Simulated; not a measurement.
**C2Cl2N2Sn: trial inputs and their diagnosis**

Aim: try 3 inputs for C2Cl2N2Sn as typed, read how each ends, and find what has to change.

Method: the settings change from run to run; program: unnamed code, Gaussian basis.

1 further run of the same task is left out (for a known fault of the program). Runs told in other sessions of the task aren't counted.

### 1 The molecule

The geometry comes from an earlier relaxation with PBE0-D4 in a triple-zeta def2 set; it is a stationary point, not always the lowest conformer. Sn takes a core potential in def2 sets; no spin-orbit term is included.

SMILES `N#[C][Sn]([Cl])([Cl])[C]#N`, 7 atoms, charge 0, spin multiplicity 1.

Atoms are counted from 1 here; the program's logs count them from 0.

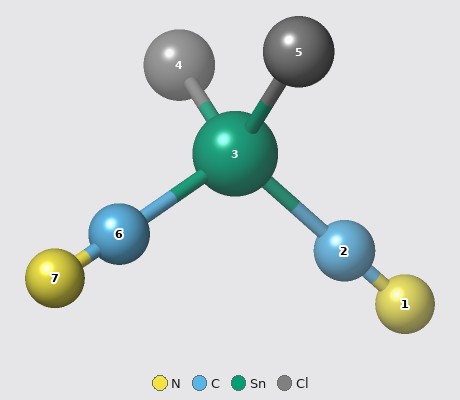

The geometry (nitrogen yellow, carbon blue, tin teal, chlorine grey); atoms are numbered from 1 in the order of the file.

### 2 Try 1

The input, in.yaml:

```yaml
crystal:
  periodic: [false, false, false]
  atoms:
    - {symbol: N, position_ang: [1.232842, -2.304561, 1.680521]}
    - {symbol: C, position_ang: [0.794730, -1.371941, 0.795628]}
    - {symbol: Sn, position_ang: [-0.113995, -0.197153, -0.198974]}
    - {symbol: Cl, position_ang: [-2.082237, -1.022116, -1.111749]}
    - {symbol: Cl, position_ang: [1.140345, -0.149900, -2.304195]}
    - {symbol: C, position_ang: [-0.576893, 1.555410, 0.389501]}
    - {symbol: N, position_ang: [-0.670630, 2.600275, 0.694921]}
basis:
  gaussian: {orbitals: def2-mTZVPP, final_grid: {core_spheres: 8, valence_spheres: 7, degree: 23}}
hamiltonian: {xc: {name: wB97M-V}, dispersion: rvv10}
scf: {lower_state_search: light}
```

On the command line:

```
$ dft run in.yaml --threads 4 --pin off --events-out ev --progress --plain --max-ram 11315MiB
```

Log:

```text
Error: invalid value for `hamiltonian.dispersion`: this functional's text states its nonlocal part
```

Wall time 0.05 s (4 threads of Arm Neoverse V2, shared host).

What is wrong: The program refused the input. The dispersion term doesn't go with the functional. Its coordinates are also moved off the relaxed structure (shortest distance 1.09 Å, against 1.15 Å), and have to be restored too. Cure: leave the dispersion key out, since this functional holds its own nonlocal correlation.

### 3 Try 2

The input, in.yaml:

```yaml
crystal:
  periodic: [false, false, false]
  atoms:
    - {symbol: N, position_ang: [1.410285, -2.039393, 1.645043]}
    - {symbol: C, position_ang: [0.860739, -1.364741, 0.891310]}
    - {symbol: Sn, position_ang: [-0.129538, -0.146293, -0.477100]}
    - {symbol: Cl, position_ang: [-2.126965, -1.097427, -1.023621]}
    - {symbol: Cl, position_ang: [1.169352, 0.111915, -2.331622]}
    - {symbol: C, position_ang: [-0.353896, 2.750313, 1.161976]}
    - {symbol: N, position_ang: [-0.653896, 2.750313, 0.861976]}
basis:
  gaussian: {orbitals: def2-SVPD, fitting: {mean_field: def2-universal-jkfit}}
hamiltonian: {xc: {name: HF}}
correlation: {method: ccsd_t, diis_vectors: 1}
```

The command is unchanged.

Log, shortened:

```text
Functional definition: HF
  name "HF"
  cite "Fock, Z. Phys. 61, 126 (1930) doi:10.1007/BF01340294"
  parent pbe
[...]
778 factors; integrals over basis functions are off by at most 1.7e-1 eV
[...]
mean field -35596.53810738 eV, -1308.1486472460 hartree, gradient 1.3e-6 eV, S^2 0.000000; 0 other end points of the search recorded, 0 dependent functions left out
18 core orbitals not correlated: weight in the atoms' cores, before any rotation towards them, 0.998 or more for the frozen orbitals, at most 0.000 for the correlated occupied ones
reference -35596.53810738 eV, -1308.1486472460 hartree; 23, 23 occupied and 125, 125 virtual orbitals, 778 factors
second order -23.06503038 eV of doubles, -0.00000000 eV of singles
cycle   1  -23.62426148 eV  change   -5.6e-1 eV  update   1.2e-1
[...]
cycle  19  -24.36822751 eV  change   -6.7e-6 eV  update   5.1e-5
perturbative correction -0.86706843 eV, -0.0318641772 hartree
Total energy: -35621.77340332 eV, -1309.0760272667 hartree
```

It took 76 s on 4 threads of Arm Neoverse V2, shared host; peak memory 1.2 GiB.

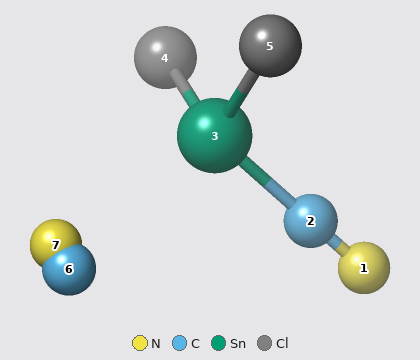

The geometry of this input.

**Diagnosis.** It ended without an error, which proves nothing about the input. One atom was put on top of another. The shortest distance is 0.42 Å (C6–N7), against 1.15 Å in the relaxed molecule. Its energy is no property of the relaxed molecule. Fix: restore the atom's position.

### 4 Try 3

The input, in.yaml:

```yaml
crystal:
  periodic: [false, false, false]
  atoms:
    - {symbol: N, position_ang: [1.480799, -2.141363, 1.727295]}
    - {symbol: C, position_ang: [0.903776, -1.432978, 0.935875]}
    - {symbol: Sn, position_ang: [-0.136015, -0.153608, -0.500955]}
    - {symbol: Cl, position_ang: [-2.233313, -1.152298, -1.074802]}
    - {symbol: h, position_ang: [1.227819, 0.117511, -2.448203]}
    - {symbol: C, position_ang: [-0.492216, 1.803403, 0.407731]}
    - {symbol: N, position_ang: [-0.686591, 2.887828, 0.905075]}
basis:
  gaussian: {orbitals: ANO-RCC-VTZP}
total_charge: 1
magnetization: {spin_polarized: true, initial_magnetization: 1}
hamiltonian: {xc: {name: wB97X}}
accuracy: high
scf: {lower_state_search: light}
output: {forces: true}
```

Same command.

Log:

```text
Error: YAML parse error: error: line 8 column 16: `h` is not an element symbol (H … Og, case-exact)
  --> <input>:8:16
   |
 6 |     - {symbol: Sn, position_ang: [-0.136015, -0.153608, -0.500955]}
 7 |     - {symbol: Cl, position_ang: [-2.233313, -1.152298, -1.074802]}
 8 |     - {symbol: h, position_ang: [1.227819, 0.117511, -2.448203]}
   |                ^ `h` is not an element symbol (H … Og, case-exact)
 9 |     - {symbol: C, position_ang: [-0.492216, 1.803403, 0.407731]}
10 |     - {symbol: N, position_ang: [-0.686591, 2.887828, 0.905075]}
   |
```

Run time: 0.05 s. Hardware: 4 threads of Arm Neoverse V2, shared host.

What is wrong: Refused before any calculation. An element symbol is wrong. It also asks for charge 1 and multiplicity 2, another species or state than the molecule above. Its coordinates are also moved off the relaxed structure (shortest distance 1.21 Å, against 1.15 Å), and have to be restored too. To mend it, correct the symbol, and set charge and spin to those of the species named.

### 5 How the tries ended

```
try                level      ended                                               cause    time
  1  wB97M-V/def2-mTZVPP    refused  the dispersion term doesn't go with the functional  0.05 s
  2    CCSD(T)/def2-SVPD  converged                  one atom was put on top of another    76 s
  3   wB97X/ANO-RCC-VTZP    refused                          an element symbol is wrong  0.05 s
```

2 refused, 1 converged. A refusal costs next to no computing time. The dangerous case is the input that converges on a wrong geometry, charge, spin, basis or grid: often only a look at the input shows it.
